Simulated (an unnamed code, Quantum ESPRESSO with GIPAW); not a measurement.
# Assigning the 19F lines of YF3 (Waimirite-(Y))

The values are calculated: DFT, PBEsol, plane-wave PAW (pslibrary 1.0.0 recipes), scalar-relativistic, GIPAW shieldings (Quantum ESPRESSO with GIPAW, a patched development version). To turn shieldings into shifts, lines fitted to measured solids are used. 19F: δ = (96.6 − σ) / 1.227, zero at CFCl3, fitted to 12 measured values, from BaF2, BaLiF3, CdF2, InF3, K3YF6, KF, LiF, MgF2 and NaF and others, with a scatter of 6.8 ppm r.m.s. (this compound left out) (CaF2, LaF3 and ScF3 fall off this line, as semilocal functionals put their cations' empty d or f shells too low, and are left out), on σ without the shape term. Kinds of site that fitted badly were split off after the misses were seen, so the scatter is that of the points kept. Spans are on the shift scale.

```
Y F
1.0
     6.35370    0.00000    0.00000
     0.00000    6.85450    0.00000
     0.00000    0.00000    4.39530
Y F
4 12
Cartesian
  4.0107 5.1409 4.1302
  5.5198 1.7136 1.9325
  0.8339 5.1409 2.4628
  2.3430 1.7136 0.2651
  1.0441 2.9937 1.6527
  2.1328 3.8608 3.8504
  4.2209 0.4335 0.5449
  5.3096 6.4210 2.7426
  5.3096 3.8608 2.7426
  4.2209 2.9937 0.5449
  2.1328 6.4210 3.8504
  1.0441 0.4335 1.6527
  3.0231 5.1409 1.7941
  0.1537 1.7136 3.9917
  6.2000 5.1409 0.4036
  3.3306 1.7136 2.6012
```

The cell is an entry of the Crystallography Open Database. The coordinates shown are those after relaxation (atoms relaxed).

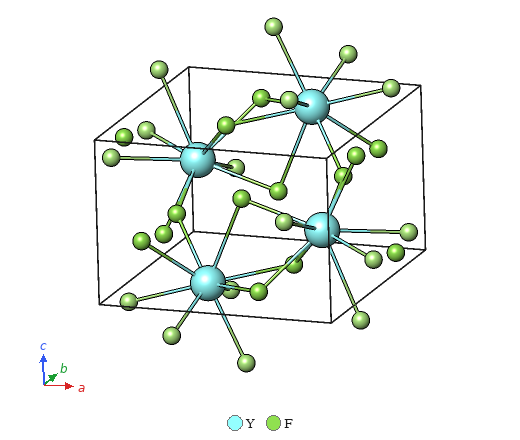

The structure (yttrium teal, fluorine green). Bonds to atoms that aren't drawn are left out. Some periodic images of atoms are drawn too.

The F sites:

```csv
site,atom no.,atoms in cell,site symmetry,surroundings,bonds (Å)
F(1),5,8,1,bound to Y3,2.29 to 2.30
F(2),13,4,m,bound to Y3,2.28 to 2.54
```

The lines to be assigned:

| line | δ_iso (ppm) | relative area | span (ppm) | skew |
| --- | --- | --- | --- | --- |
| A | -47.1 | 2 | 62.7 | -0.01 |
| B | -55.7 | 1 | 143.2 | 0.29 |

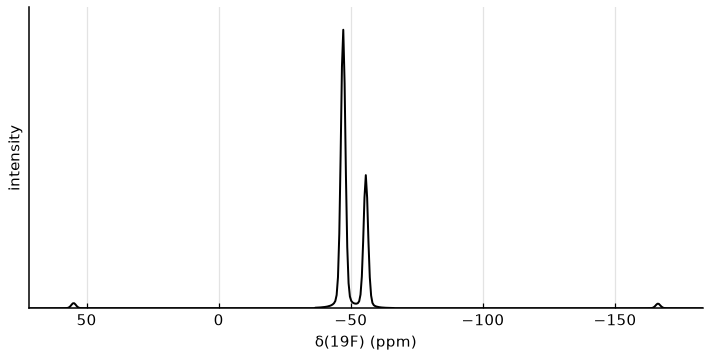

Simulated spectrum: 19F MAS at 62.5 kHz, 14.1 T (565.1 MHz), lines broadened by 2 ppm; rigid lattice, with dipolar and J couplings left out. Lines over 1.5 % of the strongest (ppm: area): 54.9: 0.02, -47.1: 1.00, -55.7: 0.47, -166.3: 0.02.

Assign each line to a crystallographic site.

A: A is F(1) (bound to Y3); B is F(2) (bound to Y3). The areas settle A and B, whose multiplicities are unique.

Wall times in the study that this comes from, which may hold more runs than are used here (PBEsol, YF3, 16 atoms, k-mesh 2×2×3, cutoff 55 Ry), all on 8 MPI ranks of Arm Neoverse V2, shared host:

| program | run | wall time |
| --- | --- | --- |
| Quantum ESPRESSO's pw.x | SCF | 18 s |
| Quantum ESPRESSO's gipaw.x | NMR shieldings | 91 s |

Each time is that of one step. Some steps read the files of earlier runs, which need not all be listed here.

[Banner, clock, file and message-heading lines were taken out of the pw.x and gipaw.x logs.]

[Logs are printed without paths, hosts, clocks, repeated set-up lines and the standing remarks that a program may print on its own settings, such as how far it seeks lower states.]

[Hosts, paths, dates, database ids (printed as entryN), source tags and the programs' standing remarks are cut or masked in the printed files.]

[This study's Quantum ESPRESSO runs used a patched development version (8.0dev).]
